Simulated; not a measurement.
**C4H16BNSi2: single points with varied inputs**

How do the results and run time of C4H16BNSi2 respond when the settings are drawn wide?

Computed with an electronic-structure code, Gaussian basis. Level: the settings change from run to run.

## (1) The relaxed structure

An earlier PBE0-D4 in a triple-zeta def2 set relaxation fixed the geometry.

SMILES `BN([SiH2][SiH3])C(C)(C)C`, 24 atoms, charge 0, spin multiplicity 1.

Atoms are counted from 1 here; the program's logs count them from 0.

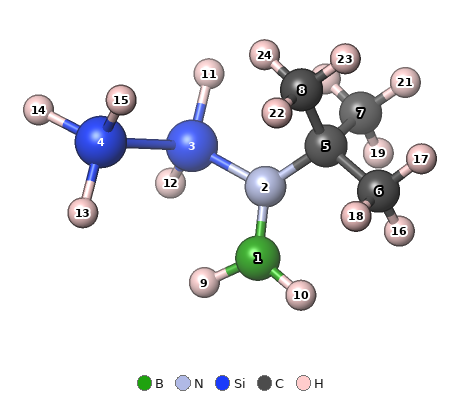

The geometry (boron green, nitrogen light blue, silicon blue, carbon dark grey, hydrogen pink); atoms are numbered from 1 in the order of the file.

As a file:

```xyz
24

B     0.2306   -0.7633   -1.9038
N    -0.2022   -0.3463   -0.6444
Si   -0.6508   -1.6978    0.4062
Si    1.2444   -2.8344    1.1790
C    -0.2545    1.0536   -0.1571
C     0.3402    2.0161   -1.1732
C    -1.7112    1.4398    0.0918
C     0.5476    1.1571    1.1388
H     0.2252   -1.9466   -2.1199
H     0.6015   -0.0116   -2.7530
H    -1.4149   -1.2041    1.5853
H    -1.5460   -2.6220   -0.3347
H     2.0641   -3.3235    0.0380
H     0.8491   -3.9990    2.0193
H     2.0854   -1.9238    2.0045
H    -0.2174    2.0108   -2.1107
H     0.3050    3.0271   -0.7619
H     1.3808    1.7728   -1.3954
H    -2.2852    1.3681   -0.8345
H    -2.1776    0.7912    0.8358
H    -1.7740    2.4674    0.4572
H     1.5913    0.8851    0.9667
H     0.5174    2.1793    1.5221
H     0.1461    0.5036    1.9174
```

## (2) BLYP/STO-3G

Options: coordinates scaled by 1.05.

Input file in.yaml:

```yaml
crystal:
  periodic: [false, false, false]
  atoms:
    - {symbol: B, position_ang: [0.242116, -0.801450, -1.998992]}
    - {symbol: N, position_ang: [-0.212320, -0.363596, -0.676639]}
    - {symbol: Si, position_ang: [-0.683383, -1.782739, 0.426521]}
    - {symbol: Si, position_ang: [1.306632, -2.976101, 1.237969]}
    - {symbol: C, position_ang: [-0.267249, 1.106266, -0.164955]}
    - {symbol: C, position_ang: [0.357163, 2.116915, -1.231892]}
    - {symbol: C, position_ang: [-1.796778, 1.511830, 0.096414]}
    - {symbol: C, position_ang: [0.574929, 1.214933, 1.195780]}
    - {symbol: H, position_ang: [0.236422, -2.043901, -2.225907]}
    - {symbol: H, position_ang: [0.631614, -0.012165, -2.890672]}
    - {symbol: H, position_ang: [-1.485657, -1.264303, 1.664552]}
    - {symbol: H, position_ang: [-1.623254, -2.753105, -0.351483]}
    - {symbol: H, position_ang: [2.167335, -3.489644, 0.039902]}
    - {symbol: H, position_ang: [0.891564, -4.198917, 2.120225]}
    - {symbol: H, position_ang: [2.189714, -2.019971, 2.104711]}
    - {symbol: H, position_ang: [-0.228293, 2.111355, -2.216286]}
    - {symbol: H, position_ang: [0.320297, 3.178469, -0.800038]}
    - {symbol: H, position_ang: [1.449872, 1.861440, -1.465140]}
    - {symbol: H, position_ang: [-2.399500, 1.436492, -0.876238]}
    - {symbol: H, position_ang: [-2.286463, 0.830772, 0.877580]}
    - {symbol: H, position_ang: [-1.862659, 2.590773, 0.480043]}
    - {symbol: H, position_ang: [1.670916, 0.929403, 1.015071]}
    - {symbol: H, position_ang: [0.543225, 2.288284, 1.598189]}
    - {symbol: H, position_ang: [0.153401, 0.528752, 2.013250]}
basis:
  gaussian: {orbitals: STO-3G}
hamiltonian: {xc: {name: BLYP}}
```

Run with:

```bash
$ dft run in.yaml --threads 5 --pin off --events-out ev --progress --plain --max-ram 66560MiB --backend cpu
```

The program printed:

```text
Functional definition: BLYP
  name "BLYP"
  cite "Becke, Phys. Rev. A 38, 3098 (1988) doi:10.1103/PhysRevA.38.3098"
  cite "Lee, Yang & Parr, Phys. Rev. B 37, 785 (1988) doi:10.1103/PhysRevB.37.785"
  parameter beta = 0.0042
  parameter a = 0.04918
  parameter b = 0.132
  parameter c = 0.2533
  parameter d = 0.349
  exchange = b88_x(beta = beta)
  correlation = lyp_c(a = a, b = b, c = c, d = d)
842 factors; integrals over basis functions are off by at most 6.4e-5 eV
mean field evaluation 1: about -22060.1509 eV, gradient 3.0e1 eV
mean field evaluation 2: about -22057.6152 eV, gradient 4.2e1 eV
mean field evaluation 4: about -22063.0876 eV, gradient 2.2e0 eV
mean field evaluation 8: about -22062.7979 eV, gradient 4.2e-2 eV
mean field -22062.79789591 eV, -810.7928679731 hartree, gradient 3.1e-5 eV, S^2 0.000000; 0 other end points of the search recorded, 0 dependent functions left out
reference -22062.79826633 eV, -810.7928815860 hartree; 40, 40 occupied and 24, 24 virtual orbitals, 842 factors
Total energy: -22062.79826633 eV, -810.7928815860 hartree
```

Wall time 1.2 s (5 threads of AMD EPYC 7R13, shared host).

## (3) wB97X-V/def2-TZVPP

Set apart from the defaults: unrestricted orbitals, the search for lower states set to full.

Input file in.yaml:

```yaml
crystal:
  periodic: [false, false, false]
  atoms:
    - {symbol: B, position_ang: [0.230587, -0.763286, -1.903802]}
    - {symbol: N, position_ang: [-0.202210, -0.346282, -0.644418]}
    - {symbol: Si, position_ang: [-0.650841, -1.697847, 0.406211]}
    - {symbol: Si, position_ang: [1.244412, -2.834382, 1.179018]}
    - {symbol: C, position_ang: [-0.254523, 1.053587, -0.157100]}
    - {symbol: C, position_ang: [0.340156, 2.016109, -1.173231]}
    - {symbol: C, position_ang: [-1.711217, 1.439838, 0.091822]}
    - {symbol: C, position_ang: [0.547552, 1.157079, 1.138838]}
    - {symbol: H, position_ang: [0.225164, -1.946573, -2.119911]}
    - {symbol: H, position_ang: [0.601537, -0.011586, -2.753021]}
    - {symbol: H, position_ang: [-1.414912, -1.204098, 1.585287]}
    - {symbol: H, position_ang: [-1.545956, -2.622004, -0.334746]}
    - {symbol: H, position_ang: [2.064128, -3.323470, 0.038002]}
    - {symbol: H, position_ang: [0.849108, -3.998969, 2.019262]}
    - {symbol: H, position_ang: [2.085442, -1.923782, 2.004486]}
    - {symbol: H, position_ang: [-0.217422, 2.010814, -2.110748]}
    - {symbol: H, position_ang: [0.305045, 3.027114, -0.761941]}
    - {symbol: H, position_ang: [1.380830, 1.772800, -1.395371]}
    - {symbol: H, position_ang: [-2.285238, 1.368087, -0.834512]}
    - {symbol: H, position_ang: [-2.177584, 0.791211, 0.835791]}
    - {symbol: H, position_ang: [-1.773961, 2.467403, 0.457184]}
    - {symbol: H, position_ang: [1.591349, 0.885146, 0.966734]}
    - {symbol: H, position_ang: [0.517357, 2.179318, 1.522085]}
    - {symbol: H, position_ang: [0.146097, 0.503573, 1.917381]}
basis:
  gaussian: {orbitals: def2-TZVPP}
magnetization: {spin_polarized: true, initial_magnetization: 0}
hamiltonian: {xc: {name: wB97X-V}}
scf: {lower_state_search: full}
output: {forces: true}
```

Run with:

```bash
$ dft run in.yaml --threads 5 --pin off --events-out ev --progress --plain --max-ram 66560MiB --backend cuda --devices 0, --max-vram 37GiB
```

The program printed (excerpt; [...] marks lines left out):

```text
Functional definition: wB97X-V
  name "wB97X-V"
  cite "Mardirossian & Head-Gordon, Phys. Chem. Chem. Phys. 16, 9904 (2014) doi:10.1039/C3CP54374A"
  cite "Becke, J. Chem. Phys. 107, 8554 (1997) doi:10.1063/1.475007"
  cite "Vydrov & Van Voorhis, J. Chem. Phys. 133, 244103 (2010) doi:10.1063/1.3521275"
[...]
      + integral(e_c_pw_opposite_spin*poly(b97_u_opposite, cos0, cos1)) + vv10(b, c)
2570 factors; their error is unknown
671 factors; integrals over basis functions are off by at most 1.0e-5 eV
[...]
mean field -22330.73251523 eV, -820.6392836206 hartree, gradient 3.1e-5 eV, S^2 0.000000; 0 other end points of the search recorded, 0 dependent functions left out
[...]
reference -22330.73251209 eV, -820.6392835052 hartree; 40, 40 occupied and 454, 454 virtual orbitals, 2570 factors
Total energy: -22330.73251209 eV, -820.6392835052 hartree
[...]
Atom 14 at     2.085442    -1.923782     2.004486 Å, force    -0.022130    -0.022211    -0.021452 eV/Å
Atom 15 at    -0.217422     2.010814    -2.110748 Å, force    -0.022174     0.004909    -0.026048 eV/Å
Atom 16 at     0.305045     3.027114    -0.761941 Å, force    -0.000317     0.040644     0.014506 eV/Å
Atom 17 at     1.380830     1.772800    -1.395371 Å, force     0.036376    -0.005993    -0.003724 eV/Å
Atom 18 at    -2.285238     1.368087    -0.834512 Å, force    -0.021080    -0.003151    -0.038514 eV/Å
Atom 19 at    -2.177584     0.791211     0.835791 Å, force    -0.019304    -0.005808     0.020257 eV/Å
Atom 20 at    -1.773961     2.467403     0.457184 Å, force    -0.004125     0.040045     0.012683 eV/Å
Atom 21 at     1.591349     0.885146     0.966734 Å, force     0.048087    -0.010950    -0.012183 eV/Å
Atom 22 at     0.517357     2.179318     1.522085 Å, force     0.001201     0.037914     0.013750 eV/Å
Atom 23 at     0.146097     0.503573     1.917381 Å, force    -0.007859    -0.007279     0.033199 eV/Å
Dipole moment:    -0.079130     0.314177     0.186765 e Å
```

Wall time 25 s (1 × H100 (card shared with other runs) with 5 threads of AMD EPYC 7R13, shared host).

Largest force 0.234 eV/Å, dipole 1.80 D, ⟨S²⟩ 0.000.

## (4) wB97M-V/def2-SVP

This run has atoms shaken by 0.03 Å, finite nuclei.

Input file in.yaml:

```yaml
crystal:
  periodic: [false, false, false]
  atoms:
    - {symbol: B, position_ang: [0.233456, -0.779944, -1.847351]}
    - {symbol: N, position_ang: [-0.221733, -0.342164, -0.643316]}
    - {symbol: Si, position_ang: [-0.647031, -1.728378, 0.387620]}
    - {symbol: Si, position_ang: [1.287535, -2.844253, 1.148691]}
    - {symbol: C, position_ang: [-0.168043, 1.020985, -0.181401]}
    - {symbol: C, position_ang: [0.358048, 1.976053, -1.238459]}
    - {symbol: C, position_ang: [-1.718190, 1.461945, 0.060525]}
    - {symbol: C, position_ang: [0.592363, 1.155412, 1.164301]}
    - {symbol: H, position_ang: [0.231856, -1.992617, -2.129121]}
    - {symbol: H, position_ang: [0.604402, -0.006821, -2.780266]}
    - {symbol: H, position_ang: [-1.415206, -1.220791, 1.622195]}
    - {symbol: H, position_ang: [-1.555000, -2.616914, -0.348359]}
    - {symbol: H, position_ang: [2.043811, -3.378565, 0.025223]}
    - {symbol: H, position_ang: [0.855564, -3.996816, 2.004866]}
    - {symbol: H, position_ang: [2.124087, -1.949253, 2.021380]}
    - {symbol: H, position_ang: [-0.244634, 2.003212, -2.055717]}
    - {symbol: H, position_ang: [0.331855, 3.048310, -0.725441]}
    - {symbol: H, position_ang: [1.389837, 1.767250, -1.386593]}
    - {symbol: H, position_ang: [-2.203178, 1.368059, -0.833847]}
    - {symbol: H, position_ang: [-2.191265, 0.702660, 0.780934]}
    - {symbol: H, position_ang: [-1.742877, 2.464726, 0.456938]}
    - {symbol: H, position_ang: [1.598289, 0.902221, 0.962087]}
    - {symbol: H, position_ang: [0.576548, 2.127589, 1.498982]}
    - {symbol: H, position_ang: [0.136174, 0.448366, 1.927276]}
basis:
  gaussian: {orbitals: def2-SVP, nuclear_model: gaussian}
hamiltonian: {xc: {name: wB97M-V}}
output: {forces: true}
```

Run with:

```bash
$ dft run in.yaml --threads 5 --pin off --events-out ev --progress --plain --max-ram 66560MiB --backend cpu
```

The program printed (excerpt; [...] marks lines left out):

```text
Functional definition: wB97M-V
  name "wB97M-V"
  cite "Mardirossian & Head-Gordon, J. Chem. Phys. 144, 214110 (2016) doi:10.1063/1.4952647"
  cite "Becke, J. Chem. Phys. 107, 8554 (1997) doi:10.1063/1.475007"
  cite "Vydrov & Van Voorhis, J. Chem. Phys. 133, 244103 (2010) doi:10.1063/1.3521275"
  # Of w^i u^j: cxij and so on, Table III.
[...]
  gx(w, u) = 1 - cx + cx01*u + cx10*w
  gss(w, u) = css00 + css04*u^4 + css10*w + css20*w^2 + css43*w^4*u^3
  gos(w, u) = cos00 + cos10*w + (cos20 + cos21*u)*w^2 + (cos60 + cos61*u)*w^6
[...]
      + integral(e_c_pw_mod_opposite_spin*gos(b97_w_opposite, b97_u_opposite)) + vv10(b, c)
2025 factors; integrals over basis functions are off by at most 1.6e-3 eV
652 factors; integrals over basis functions are off by at most 7.8e-6 eV
[...]
Atom 14 at     2.124087    -1.949253     2.021380 Å, force    -0.090896    -0.097229    -0.274357 eV/Å
Atom 15 at    -0.244634     2.003212    -2.055717 Å, force    -1.635328     0.008053    -3.010764 eV/Å
Atom 16 at     0.331855     3.048310    -0.725441 Å, force     0.002319    -1.918484    -1.106667 eV/Å
Atom 17 at     1.389837     1.767250    -1.386593 Å, force     1.206908    -0.172827    -0.864527 eV/Å
Atom 18 at    -2.203178     1.368059    -0.833847 Å, force    -1.619967    -0.035234    -2.828510 eV/Å
Atom 19 at    -2.191265     0.702660     0.780934 Å, force     0.489406     1.214636    -0.710139 eV/Å
Atom 20 at    -1.742877     2.464726     0.456938 Å, force    -0.265149     0.589523     0.273416 eV/Å
Atom 21 at     1.598289     0.902221     0.962087 Å, force     1.674351    -0.593117     0.041706 eV/Å
Atom 22 at     0.576548     2.127589     1.498982 Å, force    -0.268888     2.673141     1.055592 eV/Å
Atom 23 at     0.136174     0.448366     1.927276 Å, force     0.618257     0.818944    -0.602257 eV/Å
Dipole moment:    -0.026064     0.260104     0.214329 e Å
```

Run time: 14 s. Hardware: 5 threads of AMD EPYC 7R13, shared host.

Largest force 5.671 eV/Å, dipole 1.62 D.

## (5) r2SCAN/aug-cc-pVDZ

Options: atoms shaken by 0.15 Å.

Input file in.yaml:

```yaml
crystal:
  periodic: [false, false, false]
  atoms:
    - {symbol: B, position_ang: [0.328318, -0.836924, -2.123120]}
    - {symbol: N, position_ang: [-0.247030, -0.493753, -0.580496]}
    - {symbol: Si, position_ang: [-0.879653, -1.911367, 0.606691]}
    - {symbol: Si, position_ang: [1.452892, -2.876889, 1.037075]}
    - {symbol: C, position_ang: [-0.127727, 0.814883, -0.110906]}
    - {symbol: C, position_ang: [0.303705, 2.133265, -1.257639]}
    - {symbol: C, position_ang: [-1.526625, 1.494463, 0.084354]}
    - {symbol: C, position_ang: [0.586588, 1.355032, 1.058771]}
    - {symbol: H, position_ang: [0.312669, -1.819365, -2.153257]}
    - {symbol: H, position_ang: [0.762464, 0.001236, -2.745349]}
    - {symbol: H, position_ang: [-1.297517, -1.286197, 1.408867]}
    - {symbol: H, position_ang: [-1.537482, -2.654450, -0.117908]}
    - {symbol: H, position_ang: [1.994924, -2.973404, 0.209858]}
    - {symbol: H, position_ang: [0.974941, -3.998064, 1.841796]}
    - {symbol: H, position_ang: [2.108704, -2.071502, 2.033430]}
    - {symbol: H, position_ang: [-0.214712, 2.057766, -2.361692]}
    - {symbol: H, position_ang: [0.371893, 3.031410, -0.642549]}
    - {symbol: H, position_ang: [1.456194, 1.750719, -1.247756]}
    - {symbol: H, position_ang: [-2.077603, 1.444354, -0.932001]}
    - {symbol: H, position_ang: [-2.057822, 0.695791, 0.815832]}
    - {symbol: H, position_ang: [-1.758300, 2.491068, 0.359230]}
    - {symbol: H, position_ang: [1.390911, 0.871461, 0.842743]}
    - {symbol: H, position_ang: [0.364322, 2.191614, 1.703714]}
    - {symbol: H, position_ang: [-0.024111, 0.382820, 1.929103]}
basis:
  gaussian: {orbitals: aug-cc-pVDZ}
hamiltonian: {xc: {name: r2SCAN}}
output: {forces: true}
```

Run with:

```bash
$ dft run in.yaml --threads 5 --pin off --events-out ev --progress --plain --max-ram 66560MiB --backend cuda --devices 0, --max-vram 37GiB
```

The program printed (excerpt; [...] marks lines left out):

```text
Functional definition: r2SCAN
  name "r2SCAN"
  cite "Furness, Kaplan, Ning, Perdew & Sun, J. Phys. Chem. Lett. 11, 8208 (2020) doi:10.1021/acs.jpclett.0c02405"
  cite "Furness, Kaplan, Ning, Perdew & Sun, J. Phys. Chem. Lett. 11, 9248 (2020) doi:10.1021/acs.jpclett.0c03077"
  parent r2scan
[...]
3061 factors; their error is unknown
[...]
mean field -22309.97100291 eV, -819.8763121156 hartree, gradient 5.6e-5 eV, S^2 0.000000; 0 other end points of the search recorded, 0 dependent functions left out
[...]
reference -22309.97108444 eV, -819.8763151116 hartree; 40, 40 occupied and 296, 296 virtual orbitals, 3061 factors
Total energy: -22309.97108444 eV, -819.8763151116 hartree
Atom 0 at     0.328318    -0.836924    -2.123120 Å, force    -1.911151     8.000479     6.705278 eV/Å
Atom 1 at    -0.247030    -0.493753    -0.580496 Å, force     2.189146    -1.622016    -3.626960 eV/Å
[...]
Atom 14 at     2.108704    -2.071502     2.033430 Å, force     0.560556     0.896453     0.658179 eV/Å
Atom 15 at    -0.214712     2.057766    -2.361692 Å, force     1.302473     0.557291     2.935074 eV/Å
Atom 16 at     0.371893     3.031410    -0.642549 Å, force    -0.746162     0.359699    -0.422608 eV/Å
Atom 17 at     1.456194     1.750719    -1.247756 Å, force    -2.019366     1.334982    -1.227758 eV/Å
Atom 18 at    -2.077603     1.444354    -0.932001 Å, force     0.351108    -0.427143     1.340168 eV/Å
Atom 19 at    -2.057822     0.695791     0.815832 Å, force     0.245899     1.969180    -1.184145 eV/Å
Atom 20 at    -1.758300     2.491068     0.359230 Å, force     0.770806     1.323717     1.057395 eV/Å
Atom 21 at     1.390911     0.871461     0.842743 Å, force     7.299957    -1.924230     0.474657 eV/Å
Atom 22 at     0.364322     2.191614     1.703714 Å, force     0.297877     0.720319    -0.831274 eV/Å
Atom 23 at    -0.024111     0.382820     1.929103 Å, force     1.976279     2.404013    -1.507003 eV/Å
Dipole moment:    -0.061498    -0.154248     0.092663 e Å
```

Run time: 22 s. Hardware: 1 × H100 (card shared with other runs) with 5 threads of AMD EPYC 7R13, shared host.

Largest force 30.751 eV/Å, dipole 0.91 D.

## (6) SPW92/pcseg-2

Options: finite nuclei, the search for lower states set to light.

Input file in.yaml:

```yaml
crystal:
  periodic: [false, false, false]
  atoms:
    - {symbol: B, position_ang: [0.230587, -0.763286, -1.903802]}
    - {symbol: N, position_ang: [-0.202210, -0.346282, -0.644418]}
    - {symbol: Si, position_ang: [-0.650841, -1.697847, 0.406211]}
    - {symbol: Si, position_ang: [1.244412, -2.834382, 1.179018]}
    - {symbol: C, position_ang: [-0.254523, 1.053587, -0.157100]}
    - {symbol: C, position_ang: [0.340156, 2.016109, -1.173231]}
    - {symbol: C, position_ang: [-1.711217, 1.439838, 0.091822]}
    - {symbol: C, position_ang: [0.547552, 1.157079, 1.138838]}
    - {symbol: H, position_ang: [0.225164, -1.946573, -2.119911]}
    - {symbol: H, position_ang: [0.601537, -0.011586, -2.753021]}
    - {symbol: H, position_ang: [-1.414912, -1.204098, 1.585287]}
    - {symbol: H, position_ang: [-1.545956, -2.622004, -0.334746]}
    - {symbol: H, position_ang: [2.064128, -3.323470, 0.038002]}
    - {symbol: H, position_ang: [0.849108, -3.998969, 2.019262]}
    - {symbol: H, position_ang: [2.085442, -1.923782, 2.004486]}
    - {symbol: H, position_ang: [-0.217422, 2.010814, -2.110748]}
    - {symbol: H, position_ang: [0.305045, 3.027114, -0.761941]}
    - {symbol: H, position_ang: [1.380830, 1.772800, -1.395371]}
    - {symbol: H, position_ang: [-2.285238, 1.368087, -0.834512]}
    - {symbol: H, position_ang: [-2.177584, 0.791211, 0.835791]}
    - {symbol: H, position_ang: [-1.773961, 2.467403, 0.457184]}
    - {symbol: H, position_ang: [1.591349, 0.885146, 0.966734]}
    - {symbol: H, position_ang: [0.517357, 2.179318, 1.522085]}
    - {symbol: H, position_ang: [0.146097, 0.503573, 1.917381]}
basis:
  gaussian: {orbitals: pcseg-2, nuclear_model: gaussian}
hamiltonian: {xc: {name: SPW92}}
scf: {lower_state_search: light}
output: {forces: true}
```

The command is unchanged.

The program printed (excerpt; [...] marks lines left out):

```text
Functional definition: SPW92
  name "SPW92"
  cite "Dirac, Proc. Camb. Phil. Soc. 26, 376 (1930) doi:10.1017/S0305004100016108"
  cite "Slater, Phys. Rev. 81, 385 (1951) doi:10.1103/PhysRev.81.385"
  cite "Perdew & Wang, Phys. Rev. B 45, 13244 (1992) doi:10.1103/PhysRevB.45.13244"
[...]
2318 factors; their error is unknown
[...]
mean field -22209.71170291 eV, -816.1918507987 hartree, gradient 1.7e-5 eV, S^2 0.000000; 0 other end points of the search recorded, 0 dependent functions left out
[...]
reference -22209.71177799 eV, -816.1918535580 hartree; 40, 40 occupied and 432, 432 virtual orbitals, 2318 factors
Total energy: -22209.71177799 eV, -816.1918535580 hartree
Atom 0 at     0.230587    -0.763286    -1.903802 Å, force    -0.118998     0.103739     0.360503 eV/Å
Atom 1 at    -0.202210    -0.346282    -0.644418 Å, force     0.057275     0.178818    -0.114291 eV/Å
[...]
Atom 14 at     2.085442    -1.923782     2.004486 Å, force     0.078061     0.103498     0.081090 eV/Å
Atom 15 at    -0.217422     2.010814    -2.110748 Å, force    -0.172080    -0.038114    -0.286419 eV/Å
Atom 16 at     0.305045     3.027114    -0.761941 Å, force    -0.025961     0.273671     0.145527 eV/Å
Atom 17 at     1.380830     1.772800    -1.395371 Å, force     0.303260    -0.106930    -0.067863 eV/Å
Atom 18 at    -2.285238     1.368087    -0.834512 Å, force    -0.142365    -0.026201    -0.277990 eV/Å
Atom 19 at    -2.177584     0.791211     0.835791 Å, force    -0.118068    -0.239752     0.243554 eV/Å
Atom 20 at    -1.773961     2.467403     0.457184 Å, force     0.012638     0.290278     0.104359 eV/Å
Atom 21 at     1.591349     0.885146     0.966734 Å, force     0.304436    -0.090623    -0.074019 eV/Å
Atom 22 at     0.517357     2.179318     1.522085 Å, force    -0.025719     0.299183     0.087596 eV/Å
Atom 23 at     0.146097     0.503573     1.917381 Å, force    -0.153598    -0.237329     0.227333 eV/Å
Dipole moment:    -0.088018     0.320952     0.216218 e Å
```

Wall time 20 s (1 × H100 (card shared with other runs) with 5 threads of AMD EPYC 7R13, shared host).

Largest force 0.606 eV/Å, dipole 1.91 D.

(Continued in part 2 of 2.)
